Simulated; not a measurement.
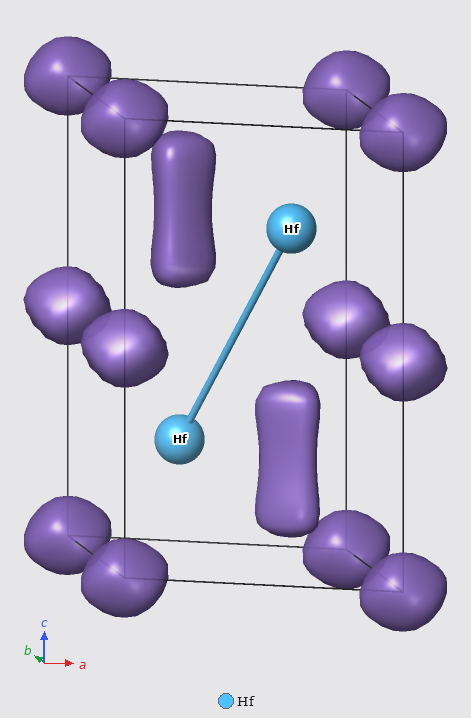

Figure. Hf. Isosurface of the ELF at 0.65 (purple), seen slightly off an axis. Only the valence region is drawn (cores and ρ < 0.01 e/Å³ removed). Sticks mark near contacts.

Space group P6₃/mmc.

Level of theory: DFT, r2SCAN, PAW with the program's default frozen-core files, scalar-relativistic; relaxation of cell and atoms.

What do the ELF domains correspond to?

Answer. The ELF exceeds this value in four pockets between the atoms, centred on no nucleus (multi-centre or interstitial), counted in one cell of 2 atoms. Any copies at cell faces, edges or corners count once. There are no localised bonds or lone pairs at this value.

Values along the shortest contacts:
Hf–Hf (3.13 Å): the ELF is about 0.20 at the midpoint; no localised pair shows between them. Hf–Hf (3.20 Å): the ELF is about 0.30 at the midpoint; no localised pair shows between them.

Time and hardware: the r2SCAN relaxation behind this (2 atoms in its input) took 2.5 min of wall time on one thread of Arm Neoverse V2, with a peak memory of 0.66 GiB. The host was shared, so the time is rough. The program was a development build.
